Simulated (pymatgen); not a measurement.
# Ba₂GeO₄ in two crystal structures

Ba₂GeO₄ is shown here in two structures: orthorhombic Pnma with a = 12.822 Å, b = 7.858 Å and c = 5.684 Å, and monoclinic P2₁/c with a = 6.032 Å, b = 7.651 Å, c = 11.881 Å and β = 118.2°; both cells were computed by DFT. Both are simulations from the crystal structure: Cu Kα radiation (1.5418 Å), from 1° to 35°, kinematic theory, the atoms at rest. Lines under 1 % of the strongest are left out.

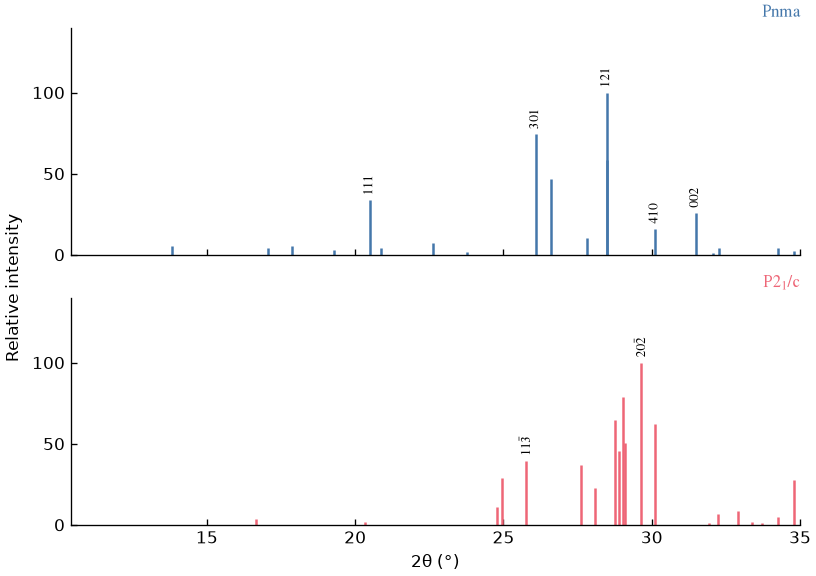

A line at 26.61° (47 %) points to Pnma: P2₁/c has none within 0.6° of it. A line at 29.11° (50 %) points to P2₁/c: Pnma has none within 0.6° of it. The Pnma form takes 20.5 Å³ an atom, the P2₁/c form 17.3 Å³. The simulation doesn't tell which of the two is stable.

Run times and hardware (pymatgen, X-ray powder pattern, Ba2GeO4): 2 runs, 1.8 to 1.9 s each, on 1 thread of AMD EPYC 7R43 (Zen 3), shared host.
